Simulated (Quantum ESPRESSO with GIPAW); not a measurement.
# Chemical-shift anisotropy of ¹⁹F in KHF₂

KHF₂ in the tetragonal space group I4/mcm. Shieldings were computed by the GIPAW method with LDA in Quantum ESPRESSO, with the atoms as given. The plot shows what the F site would give in a powder that doesn't spin, from the shielding tensor alone; couplings to other nuclei are left out, and 1.2 ppm of broadening is added. No reference line is used, so all values count from the isotropic shift.

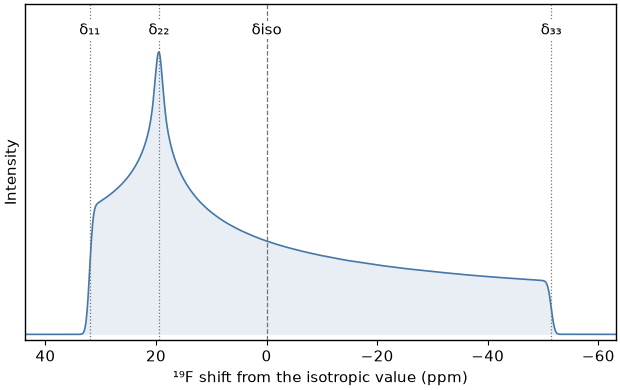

Each F atom has one H and four K at 1.13 to 2.77 Å. The pattern begins at δ₁₁ = 32.0 ppm, peaks at δ₂₂ = 19.5 ppm and ends at δ₃₃ = −51.5 ppm: the shifts with the field along each of the tensor's own axes. The span is 83.5 ppm. Fast spinning at the magic angle would gather all this into one line at zero, the mean of the three. The most shielded direction (δ₃₃) points along the short bond to H.

Wall times in the study that this comes from, which may hold more runs than are used here (LDA, KHF2, 8 atoms, k-mesh 4×4×4, cutoff 55 Ry), all on 4 MPI ranks of Arm Neoverse V2, shared host:

| program | run | wall time |
| --- | --- | --- |
| Quantum ESPRESSO's pw.x | SCF | 14 s |
| Quantum ESPRESSO's gipaw.x | NMR shieldings | 2.5 min |

Each time is that of one step. Some steps read the files of earlier runs, which need not all be listed here.

[This study's Quantum ESPRESSO runs used a patched development version (8.0dev).]
